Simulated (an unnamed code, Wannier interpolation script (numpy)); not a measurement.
# Rh: Hall response under strain, part 2 of 2

Aim: follow the Hall conductivities of Rh as the cell is strained.

unnamed code; PBE, plane waves, spinors with spin–orbit coupling; Wannier interpolation.

So far, spin Hall conductivity: step 4 (Berry-phase sums) 1008; step 7 (interpolation on dense meshes) 812.

The database entry behind the starting cell differs from later determinations by our own check (an axis about 0.2 % short against later determinations), so it need not match the best structure at ambient conditions.

## (8) The state with spin–orbit coupling, the unnamed code

Level of this step: PBE plane-wave DFT on spinors with spin-orbit coupling, PAW potentials (unnamed code).

The cell is changed (volume strain -0.060, counted from the unstrained cell), and the chain is run anew.

The cell differs from the one that the last finished run ended in (a 2.745 → 2.629 Å, b 2.745 → 2.629 Å, c 2.583 → 2.629 Å, α 61.9 → 60.0°, β 61.9 → 60.0°, γ 56.1 → 60.0°).

Input file input.yaml:

```yaml
crystal:
  lattice:
    - [0.0, 1.8591075, 1.8591075]
    - [1.8591075, 0.0, 1.8591075]
    - [1.8591075, 1.8591075, 0.0]
  atoms:
    - { symbol: Rh, position: [0.0, 0.0, 0.0] }
kpoints:
  mp_grid: { grid: [10, 10, 10] }
  band_path:
    path:
      - [0.0, 0.0, 0.0]
      - [0.5, 0.0, 0.5]
      - [0.625, 0.25, 0.625]
      - [0.375, 0.375, 0.75]
      - [0.0, 0.0, 0.0]
      - [0.5, 0.5, 0.5]
    npoints: 15
scf:
  occupations: { method: fermi_dirac, width: 0.05 }
  n_extra_bands: 11
  max_iter: 120
hamiltonian:
  xc: pbe
magnetization:
  noncollinear: true
  spin_orbit: true
output:
  write_bands: true
  eigenvalues: true
checkpoint:
  write: ck
```

On the command line:

```bash
$ dft run input.yaml --threads 2 --pin off --max-ram 5120MiB --backend cpu --events-out ev --progress --plain --runs-dir out
```

Numbers of over 12 decimals in the logs are rounded to 6 here.

Output:

```text
[...]
Crystal: 1 atoms, lattice volume = 12.851 Å³
Basis set: ecut = 420 eV, 259 PW (Γ)
Bands: 28, of which v1, the nominal top of the filled ones, is band 17 counted from 1 (16 counted from 0)
Symmetry: 48 space group operations + 48 with time reversal
[...]
k-points: 47 of 1000
Projection manifold: j_resolved (fully-relativistic pseudo-atomic orbitals)
[...]
k-point 0: bands = [... 13 lower, 20.8872, 21.1405, 21.1405, 23.3257, 23.3257, 23.3257, 23.3257, 40.1084, ... 7 higher]
  k-point 1: bands = [... 13 lower, 21.0301, 21.2618, 21.2618, 23.2169, 23.2169, 23.2616, 23.2616, 40.7303, ... 7 higher]
  k-point 2: bands = [... 13 lower, 21.2295, 21.5418, 21.5418, 23.1809, 23.1809, 23.3403, 23.3403, 41.2594, ... 7 higher]
  k-point 46: bands = [... 13 lower, 21.1858, 23.2997, 23.2997, 25.5310, 25.5310, 33.0778, 33.0778, 35.8229, ... 7 higher]
[key lines of the parts left out:]
SCF converged after 6 iterations
Magnetization: |M| = 0.0000 μB,  M = (+0.0000, +0.0000, +0.0000) μB
Free energy (F): -6404.615412 eV
Fermi energy:    24.450883 eV
```

It took 3.5 s on 2 threads of Arm Neoverse V1, shared host; peak memory 0.33 GiB; 6.6 s of CPU time.

Numbers from this step:

| Property | Result |
| --- | --- |
| Fermi energy | 24.45 eV |

The run, held to time reversal, converged; its Fermi energy lies at 24.45 eV on this program's zero.

## (9) Overlaps and projections

The Wannier step is made anew for this run.

Trial orbitals: Rh 5s, Rh 5p and Rh 4d (18 spinor functions). The windows are counted from the Fermi energy of the run before: outer to 45.4 eV above it, frozen to 3.0 eV.

input.yaml, the sections that differ from step 8:

```yaml
kpoints:
  mp_grid: { grid: [10, 10, 10] }
checkpoint:
  read: ck
output:
  wannier:
    kmesh: [6, 6, 6]
    projections:
      - { species: Rh, l: s, shell: 5 }
      - { species: Rh, l: p, shell: 5 }
      - { species: Rh, l: d, shell: 4 }
    seedname: w
    disentanglement: { window: [15.79, 69.8], frozen_window: [15.79, 27.45] }
# crystal, scf, hamiltonian, magnetization: as in step 8
```

Output:

```text
[...]
Crystal: 1 atoms, lattice volume = 12.851 Å³
Basis set: ecut = 420 eV, 259 PW (Γ)
Bands: 28, of which v1, the nominal top of the filled ones, is band 17 counted from 1 (16 counted from 0)
Symmetry: 48 space group operations + 48 with time reversal
[...]
k-points: 47 of 1000
Projection manifold: j_resolved (fully-relativistic pseudo-atomic orbitals)
[...]
k-point 0: bands = [... 13 lower, 20.8872, 21.1406, 21.1406, 23.3257, 23.3257, 23.3257, 23.3257, 40.1084, ... 7 higher]
  k-point 1: bands = [... 13 lower, 21.0301, 21.2619, 21.2619, 23.2170, 23.2170, 23.2617, 23.2617, 40.7303, ... 7 higher]
  k-point 2: bands = [... 13 lower, 21.2295, 21.5418, 21.5418, 23.1809, 23.1809, 23.3403, 23.3403, 41.2594, ... 7 higher]
  k-point 46: bands = [... 13 lower, 21.1859, 23.2997, 23.2997, 25.5310, 25.5310, 33.0778, 33.0778, 35.8229, ... 7 higher]
[key lines of the parts left out:]
SCF converged after 2 iterations
Magnetization: |M| = 0.0000 μB,  M = (+0.0000, +0.0000, +0.0000) μB
Free energy (F): -6404.615412 eV
Fermi energy:    24.450936 eV
```

Wall time 10 s (2 threads); peak memory 0.54 GiB; 17 s of CPU time.

The run wrote the overlaps, projections and energies for the next step.

## (10) Interpolation on dense meshes

The script again builds its own model from the overlaps and sums it.

Input file berry.in:

```
seed = w
model = projections
fermi_energy = 24.45088
temperature = 300
threads = 2
electrons = 9
meshes = 36 36 36  78 78 78  120 120 120
reduce_mesh = true
outer_window = 15.79 68.28
frozen_window = 15.79 27.45
subspace_iterations = 15
spread_steps = 150
start = atomic
l_leaves_out = 2  # p shells of the metals
broadening = 0.1
bands_file = bands.tsv
path = 0 0 0  0.5 0 0.5  0.625 0.25 0.625  0.375 0.375 0.75  0 0 0  0.5 0.5 0.5
check_window = 1.5
```

On the command line:

```bash
$ python berry.py berry.in
```

Output:

```text
Wannier interpolation of Berry-phase quantities

 bands 46, functions 18, k-points 216 (6 6 6), neighbours 8
 states in the outer window: 32 to 36; frozen: 10 to 12
 subspace: Omega_I = 13.7300 A^2 after 15 iterations; least singular value of the projections 2.66e-02; spread descent 15 steps; share on the trial orbitals 0.9902
 total spread 22.3286 A^2
   n      centre (A)                     spread (A^2)
   1    0.0000    0.0000    0.0000     1.6591
   2    0.0000    0.0000    0.0000     1.6591
   3    0.0000    0.0000    0.0000     2.0062
   4    0.0000    0.0000    0.0000     2.0062
   5    0.0000    0.0000    0.0000     2.0063
   6    0.0000    0.0000    0.0000     2.0063
[...]
sums are averaged over 96 operations of the point group (48 with time reversal)
 Fermi level of the model for 9 electrons at 300 K: 24.4142 eV (-37 meV from the typed one)

 bands on the path within 1.5 eV of the Fermi level: miss against the run's own, r.m.s. 16.5 meV, largest 115 meV (654 levels)
 model ready after 8 s

 anomalous Hall conductivity at the Fermi level (S/cm)
   mesh            T = 0: yz          zx          xy    |  T: yz          zx          xy       seconds   points summed
   36   36   36          0.0         0.0         0.0  |         0.0         0.0         0.0      14.7     46656
   78   78   78          0.0         0.0         0.0  |         0.0         0.0         0.0       5.9     18144
  120  120  120          0.0         0.0         0.0  |         0.0         0.0         0.0      17.3     55296
 mesh 36 36 36: spin Hall z:xy x:yz y:zx     878.3     878.3     878.3; orbital    4217.2    4217.2    4217.2; Nernst   0.000   0.000   0.000
 mesh 78 78 78: spin Hall z:xy x:yz y:zx     889.4     889.4     889.4; orbital    4213.2    4213.2    4213.2; Nernst   0.000   0.000   0.000
 mesh 120 120 120: spin Hall z:xy x:yz y:zx     908.4     908.4     908.4; orbital    4220.5    4220.5    4220.5; Nernst   0.000   0.000   0.000
 largest part removed by the averaging on the shifted mesh 36 36 36 (noise of model and mesh): ahc 0, shc 29, ohc 71

 at the Fermi level, T = 300 K: states below 9.000, density of states 1.142 /eV a cell
[...]
plasma energies xx yy zz (eV):   10.530   10.530   10.530
[...]
spin Hall conductivity ((hbar/e) S/cm); rows current, columns field
   x         0.0        0.0        0.0
             0.0        0.0      908.4
             0.0     -908.4        0.0
   y         0.0        0.0     -908.4
             0.0        0.0        0.0
           908.4        0.0        0.0
   z         0.0      908.4        0.0
          -908.4        0.0        0.0
             0.0        0.0        0.0
 orbital (atom-centred) Hall conductivity ((hbar/e) S/cm); rows current, columns field
   x         0.0        0.0        0.0
             0.0        0.0     4220.5
             0.0    -4220.5        0.0
   y         0.0        0.0    -4220.5
             0.0        0.0        0.0
          4220.5        0.0        0.0
   z         0.0     4220.5        0.0
         -4220.5        0.0        0.0
             0.0        0.0        0.0
[...]
done after 46 s
```

The job ended after 46 s (2 threads; peak memory 0.33 GiB; 87 s of CPU time).

Counting electrons on the dense mesh moves the Fermi energy by -37 meV from the typed one; the mesh and smearing of the self-consistent run and the miss of the model all enter. All sums of the script use the moved value.

The model follows the run's bands within 1.5 eV of the Fermi energy to 16 meV r.m.s. and 115 meV at worst, inside the 50 and 400 meV that were set as limits.

On the meshes from coarse to fine the spin Hall component z:xy at 300 K reads 878, 889 and 908 (hbar/e) S/cm. The last step changes it by about 2 %, in the same direction as the step before and not much less, so it is still drifting.

## (11) The runs together

```tsv
run	spin Hall conductivity ((hbar/e) S/cm)	miss along the path near the Fermi energy, r.m.s. (eV)	core-minutes
unstrained	1008	0.0241	1.9
axial strain +0.080	812	0.0161	2.6
volume strain -0.060	908	0.0165	2.0
```

The runs together, line z:xy. Spin Hall conductivity, z:xy against shift of the Fermi energy, zero at the neutral filling; values in (hbar/e) S/cm:

```tsv
shift of the Fermi energy (eV)	unstrained	axial strain +0.080	volume strain -0.060
-1.50	-180	-363	-134
-1.25	-141	-398	-254
-1.00	-202	-656	-80.6
-0.75	58	-310	88.4
-0.50	259	5.6	255
-0.25	492	393	460
0.00	1009	813	908
0.25	1479	1037	1458
0.50	1372	770	1294
0.75	892	808	1088
1.00	474	417	642
1.25	284	266	325
1.50	221	215	247
```

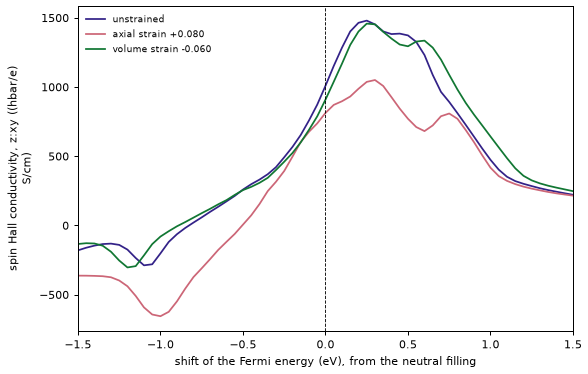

Spin Hall conductivity, z:xy against shift of the Fermi energy.

The three components z:xy, x:yz and y:zx, in (ħ/e) S/cm:

```tsv
run	z:xy	x:yz	y:zx
unstrained	1008	1008	1008
axial strain +0.080	812	1073	995
volume strain -0.060	908	908	908
```

## (12) Outcome

```yaml
spin_hall_conductivity_z_xy_unstrained: 1008 (hbar/e) S/cm
spin_hall_conductivity_z_xy_axial_strain_plus_0p080: 812 (hbar/e) S/cm
spin_hall_conductivity_z_xy_volume_strain_minus_0p060: 908 (hbar/e) S/cm
```

What this shows: The component that moves most, z:xy, spans 812 to 1008 (ħ/e) S/cm over the 3 runs whose values stand. Some of the Wannier steps also ran the program's own minimisation, which adds to their cost and isn't used in the sums. Axial strain changes the main axis by the stated share at fixed volume. Only the intrinsic part is computed; wherever there are carriers, scattering adds side-jump and skew parts of either sign.

[Logs and program files are shortened in this print: banners, set-up blocks, solver, clock and traceback lines can be left out without a mark of their own.]

[Logs are printed without paths, hosts, clocks, repeated set-up lines and the standing remarks that a program may print on its own settings, such as how far it seeks lower states.]

[Hosts, paths, dates, database ids (printed as entryN), source tags and the programs' standing remarks are cut or masked in the printed files.]

[Where a cell is said to come from a database of computed structures, the database is the Materials Project.]

[Lattice constants of own cells that a recipe calls measured were typed without a cited source.]
